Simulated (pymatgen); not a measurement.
# How thermal motion changes the powder pattern of EuCu₂Sb₂

EuCu₂Sb₂ (space group P4/nmm, No. 129); a = 4.532 Å and c = 10.641 Å (computed by DFT). The lines were computed for Cu Kα₁ radiation (1.5406 Å) by kinematic theory, once with the atoms at rest and then with B factors that average 1.22 Å², 2.45 Å² and 4.89 Å². Each pattern is scaled to its strongest line; the right panel compares each line with its height for atoms at rest, relative to the line at the lowest angle.

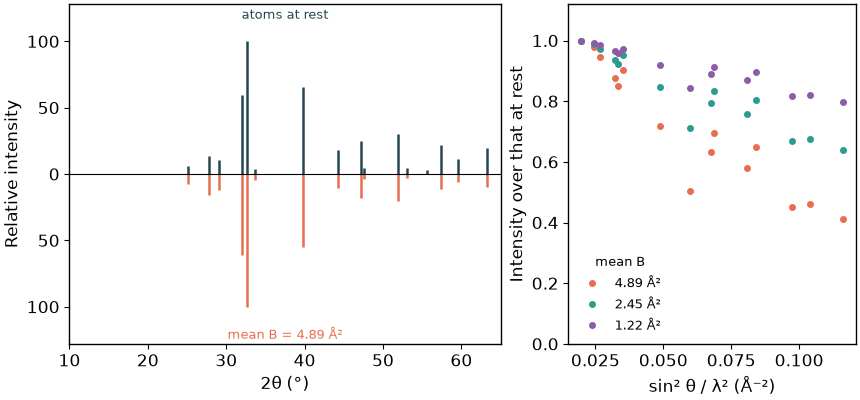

Thermal motion leaves every line where it is and weakens it by exp(−2B sin² θ/λ²), the more the higher the angle. (215) at 63.31°, the line at the highest angle that all runs share, keeps 41 % of its intensity when B averages 4.89 Å², measured against (003) at 25.09°. The formula with that mean B gives 39 %.

Wall times of the underlying runs (pymatgen, X-ray powder pattern, EuCu2Sb2): 4 runs, 1.5 to 1.6 s each, on 1 thread of Arm Neoverse V1, shared host.
